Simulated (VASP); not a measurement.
Run report: MgO, single-point calculation

System: MgO (4 atoms in the cell).
Method: DFT, plane waves, PAW, settings varied from a PBE run (VASP 6.6.1).

The structure derives from a Materials Project entry. The geometry comes from this level: r2SCAN (a point of a series of strains).

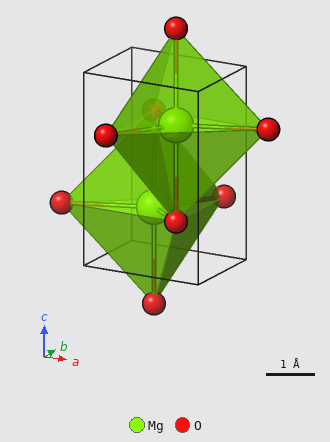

**Figure 1.** The input geometry (polyhedral view of the cell of the calculation, seen slightly off an axis; polyhedra are completed across the faces of the cell).

INCAR
```
ENCUT = 520.000000
SIGMA = 0.020000
PREC = Accurate
IBRION = -1
ISIF = 2
ISMEAR = -1
NBANDS = 16
NSW = 0
LASPH = .TRUE.
LCHARG = .FALSE.
LWAVE = .FALSE.
LREAL = .FALSE.
EDIFF = 0.0001
GGA = PS
NELM = 76
```

KPOINTS
```
KPOINTS created by Atomic Simulation Environment
0
Gamma
12 12 6
0 0 0
```

POSCAR
```
Mg O
 1.0000000000000000
     3.4840796175216102   -0.0000000000288676    0.0000000000000000
    -1.7420398087358051    3.0173014575957189    0.0000000000000000
     0.0000000000000000    0.0000000000000000    4.0840324655000000
 Mg  O
   2   2
Cartesian
  1.7420398087691389  1.0057671525126612  3.0630243491250000
  0.0000000000166668  2.0115343050541901  1.0210081163750000
  1.7420398087691389  1.0057671525126612  1.0210081163750000
  0.0000000000166668  2.0115343050541901  3.0630243491250000
```

Run on 1 CPU thread, shared host.

Launch command:
```bash
mpirun -np 1 vasp_std
```

OSZICAR
```
N       E                     dE             d eps       ncg     rms          rms(c)
DAV:   1     0.584347679106E+02    0.58435E+02   -0.76675E+03  2440   0.895E+02
DAV:   2    -0.245923158131E+02   -0.83027E+02   -0.76079E+02  3456   0.195E+02
DAV:   3    -0.283969829467E+02   -0.38047E+01   -0.37925E+01  2760   0.424E+01
DAV:   4    -0.284126314726E+02   -0.15649E-01   -0.15648E-01  2960   0.316E+00
DAV:   5    -0.284127082741E+02   -0.76801E-04   -0.76801E-04  2792   0.212E-01    0.105E+01
DAV:   6    -0.248426196820E+02    0.35701E+01   -0.89202E+00  2584   0.233E+01    0.343E+00
DAV:   7    -0.247697843863E+02    0.72835E-01   -0.13862E-01  2488   0.300E+00    0.207E+00
DAV:   8    -0.247314887697E+02    0.38296E-01   -0.89543E-02  2768   0.312E+00    0.499E-01
DAV:   9    -0.247288922554E+02    0.25965E-02   -0.67760E-03  2880   0.724E-01    0.107E-01
DAV:  10    -0.247293399916E+02   -0.44774E-03   -0.36510E-04  2464   0.149E-01    0.224E-02
DAV:  11    -0.247293458102E+02   -0.58186E-05   -0.10789E-05  1320   0.251E-02
   1 F= -.24729346E+02 E0= -.24729346E+02  d E =-.219244E-10
```

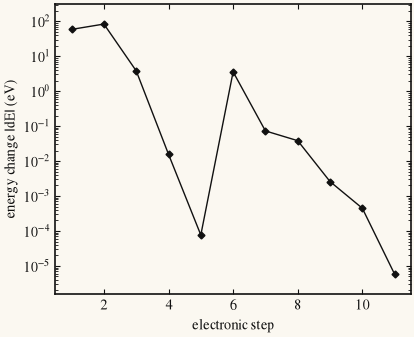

**Figure 2.** Convergence of the self-consistent field: energy change |dE| against the electronic step. It takes 11 electronic steps. The density is held fixed in the first few steps, and dE rises again when its update begins.

Parts of OUTCAR
```
k-points           NKPTS =     76   k-points in BZ     NKDIM =     76   number of bands    NBANDS=     16

   NELECT =      16.0000    total number of electrons

   dimension x,y,z NGX =    28 NGY =   28 NGZ =   30
   dimension x,y,z NGXF=    56 NGYF=   56 NGZF=   60

  energy-cutoff  :      520.00
  volume of cell :       42.93
      direct lattice vectors                 reciprocal lattice vectors
     3.484079618 -0.000000000  0.000000000     0.287019847  0.165710986  0.000000000
    -1.742039809  3.017301458  0.000000000     0.000000000  0.331421972  0.000000000
     0.000000000  0.000000000  4.084032465     0.000000000  0.000000000  0.244856036

 k-points in reciprocal lattice and weights: KPOINTS created by Atomic Simulation Env
   0.00000000  0.00000000  0.00000000       0.001
   0.08333333  0.00000000  0.00000000       0.007
   0.16666667  0.00000000  0.00000000       0.007
   0.25000000  0.00000000  0.00000000       0.007
   0.33333333  0.00000000  0.00000000       0.007
   0.41666667 -0.00000000  0.00000000       0.007
   0.50000000  0.00000000  0.00000000       0.003
   0.08333333  0.08333333  0.00000000       0.007
   0.16666667  0.08333333  0.00000000       0.014
   0.25000000  0.08333333  0.00000000       0.014
   0.33333333  0.08333333  0.00000000       0.014
   0.41666667  0.08333333  0.00000000       0.014
   0.16666667  0.16666667  0.00000000       0.007
   0.25000000  0.16666667  0.00000000       0.014
   0.33333333  0.16666667  0.00000000       0.014
   0.41666667  0.16666667  0.00000000       0.007
   0.25000000  0.25000000  0.00000000       0.007
   0.33333333  0.25000000  0.00000000       0.014
   0.33333333  0.33333333  0.00000000       0.002
   0.00000000  0.00000000  0.16666667       0.002
   0.08333333  0.00000000  0.16666667       0.014
   0.16666667  0.00000000  0.16666667       0.014
   0.25000000  0.00000000  0.16666667       0.014
   0.33333333  0.00000000  0.16666667       0.014
   0.41666667 -0.00000000  0.16666667       0.014
   0.50000000  0.00000000  0.16666667       0.007
   0.08333333  0.08333333  0.16666667       0.014
   0.16666667  0.08333333  0.16666667       0.028
   0.25000000  0.08333333  0.16666667       0.028
   0.33333333  0.08333333  0.16666667       0.028
   0.41666667  0.08333333  0.16666667       0.028
   0.16666667  0.16666667  0.16666667       0.014
   0.25000000  0.16666667  0.16666667       0.028
   0.33333333  0.16666667  0.16666667       0.028
   0.41666667  0.16666667  0.16666667       0.014
   0.25000000  0.25000000  0.16666667       0.014
   0.33333333  0.25000000  0.16666667       0.028
   0.33333333  0.33333333  0.16666667       0.005
   0.00000000  0.00000000  0.33333333       0.002
   0.08333333  0.00000000  0.33333333       0.014
   0.16666667  0.00000000  0.33333333       0.014
   0.25000000  0.00000000  0.33333333       0.014
   0.33333333  0.00000000  0.33333333       0.014
   0.41666667 -0.00000000  0.33333333       0.014
   0.50000000  0.00000000  0.33333333       0.007
   0.08333333  0.08333333  0.33333333       0.014
   0.16666667  0.08333333  0.33333333       0.028
   0.25000000  0.08333333  0.33333333       0.028
   0.33333333  0.08333333  0.33333333       0.028
   0.41666667  0.08333333  0.33333333       0.028
   0.16666667  0.16666667  0.33333333       0.014
   0.25000000  0.16666667  0.33333333       0.028
   0.33333333  0.16666667  0.33333333       0.028
   0.41666667  0.16666667  0.33333333       0.014
   0.25000000  0.25000000  0.33333333       0.014
   0.33333333  0.25000000  0.33333333       0.028
   0.33333333  0.33333333  0.33333333       0.005
   0.00000000  0.00000000  0.50000000       0.001
   0.08333333  0.00000000  0.50000000       0.007
   0.16666667  0.00000000  0.50000000       0.007
   0.25000000  0.00000000  0.50000000       0.007
   0.33333333  0.00000000  0.50000000       0.007
   0.41666667 -0.00000000  0.50000000       0.007
   0.50000000  0.00000000  0.50000000       0.003
   0.08333333  0.08333333  0.50000000       0.007
   0.16666667  0.08333333  0.50000000       0.014
   0.25000000  0.08333333  0.50000000       0.014
   0.33333333  0.08333333  0.50000000       0.014
   0.41666667  0.08333333  0.50000000       0.014
   0.16666667  0.16666667  0.50000000       0.007
   0.25000000  0.16666667  0.50000000       0.014
   0.33333333  0.16666667  0.50000000       0.014
   0.41666667  0.16666667  0.50000000       0.007
   0.25000000  0.25000000  0.50000000       0.007
   0.33333333  0.25000000  0.50000000       0.014
   0.33333333  0.33333333  0.50000000       0.002

 E-fermi :   2.3617

 k-point     1 :       0.0000    0.0000    0.0000
  band No.  band energies     occupation
      1     -14.9518      2.00000
      2     -13.4189      2.00000
      3      -1.6956      2.00000
      4       0.1945      2.00000
      5       0.1945      2.00000
      6       1.2161      2.00000
      7       1.2161      2.00000
      8       2.0055      2.00000
      9       5.4615      0.00000
     10      11.7037      0.00000
     11      14.4650      0.00000
     12      14.4650      0.00000
     13      14.5328      0.00000
     14      17.5704      0.00000
     15      17.5704      0.00000
     16      17.8138      0.00000

 k-point     2 :       0.0833    0.0000    0.0000
  band No.  band energies     occupation
      1     -14.9157      2.00000
      2     -13.4267      2.00000
      3      -1.6411      2.00000
      4       0.0877      2.00000
      5       0.1346      2.00000
      6       1.0279      2.00000
      7       1.2553      2.00000
      8       1.9467      2.00000
      9       5.7798      0.00000
     10      11.8861      0.00000
     11      14.0486      0.00000
     12      14.3885      0.00000
     13      14.5975      0.00000
     14      17.2120      0.00000
     15      17.2741      0.00000
     16      17.5149      0.00000

 k-point     3 :       0.1667    0.0000    0.0000
  band No.  band energies     occupation
      1     -14.8116      2.00000
      2     -13.4521      2.00000
      3      -1.4816      2.00000
      4      -0.2479      2.00000
      5      -0.0081      2.00000
      6       0.6799      2.00000
      7       1.3419      2.00000
      8       1.7755      2.00000
      9       6.5391      0.00000
     10      12.3513      0.00000
     11      13.2653      0.00000
     12      13.9132      0.00000
     13      14.9730      0.00000
     14      16.5226      0.00000
     15      16.8278      0.00000
     16      16.9164      0.00000

 k-point     4 :       0.2500    0.0000    0.0000
  band No.  band energies     occupation
      1     -14.6541      2.00000
      2     -13.5013      2.00000
      3      -1.2296      2.00000
      4      -0.7422      2.00000
      5      -0.1724      2.00000
      6       0.4093      2.00000
      7       1.4295      2.00000
      8       1.5086      2.00000
      9       7.4323      0.00000
     10      12.2272      0.00000
     11      13.2127      0.00000
     12      13.3310      0.00000
     13      15.5192      0.00000
     14      15.8699      0.00000
     15      16.0767      0.00000
     16      16.8626      0.00000

 k-point     5 :       0.3333    0.0000    0.0000
  band No.  band energies     occupation
      1     -14.4675      2.00000
      2     -13.5777      2.00000
      3      -1.2133      2.00000
      4      -0.9115      2.00000
      5      -0.3146      2.00000
      6       0.2299      2.00000
      7       1.1764      2.00000
      8       1.4956      2.00000
      9       8.2244      0.00000
     10      11.6767      0.00000
     11      12.5516      0.00000
     12      14.0716      0.00000
     13      15.3712      0.00000
     14      15.4990      0.00000
     15      16.1020      0.00000
     16      16.9841      0.00000

 [... the levels of 70 k-points are left out ...]

 k-point    76 :       0.3333    0.3333    0.5000
  band No.  band energies     occupation
      1     -13.8495      2.00000
      2     -13.8495      2.00000
      3      -1.7186      2.00000
      4      -1.7186      2.00000
      5      -0.5372      2.00000
      6      -0.5372      2.00000
      7       1.6520      2.00000
      8       1.6520      2.00000
      9      10.0990      0.00000
     10      10.0990      0.00000
     11      13.0669      0.00000
     12      13.0669      0.00000
     13      15.4053      0.00000
     14      15.4053      0.00000
     15      19.7521      0.00000
     16      19.7521      0.00000

  Total        0.6978200      0.6978200      2.1545889     -0.0000000      0.0000000      0.0000000
  in kB       26.0410215     26.0410215     80.4042572     -0.0000000      0.0000000      0.0000000
  external PRESSURE =      44.1621001 kB  Pullay stress =       0.0000000 kB

 POSITION                                       TOTAL-FORCE (eV/Angst)
 -----------------------------------------------------------------------------------
      1.74204      1.00577      3.06302        -0.000000      0.000000      0.000000
      0.00000      2.01153      1.02101         0.000000     -0.000000     -0.000000
      1.74204      1.00577      1.02101        -0.000000      0.000000     -0.000000
      0.00000      2.01153      3.06302         0.000000     -0.000000     -0.000000
 -----------------------------------------------------------------------------------
    total drift:                               -0.000000      0.000000     -0.000000

  FREE ENERGIE OF THE ION-ELECTRON SYSTEM (eV)
  ---------------------------------------------------
  free  energy   TOTEN  =       -24.7293458102 eV

  energy  without entropy=      -24.7293458102  energy(sigma->0) =      -24.72934581
```

Summary

| quantity | value |
| --- | --- |
| outcome | converged |
| space group (tolerance 0.01 Å) | P6₃/mmc (194) |
| electrons treated | 16 |
| free energy | −24.7293 eV |
| Fermi energy | 2.362 eV |
| band gap | 3.46 eV |
| pressure | 4.42 GPa |
| largest force (length of the vector) | under 0.001 eV/Å |
| wall time | 34 s |
| peak memory | 0.19 GiB |

Notes

Settings chosen away from the usual ones: EDIFF = 0.0001; GGA = PS; METAGGA = null; NELM = 76. These settings are looser than, or depart from, a standard set-up, so the numbers are not reference values for this system.

Hardware used: one MPI rank of Intel Xeon Platinum 8488C. The machine was shared with other jobs.
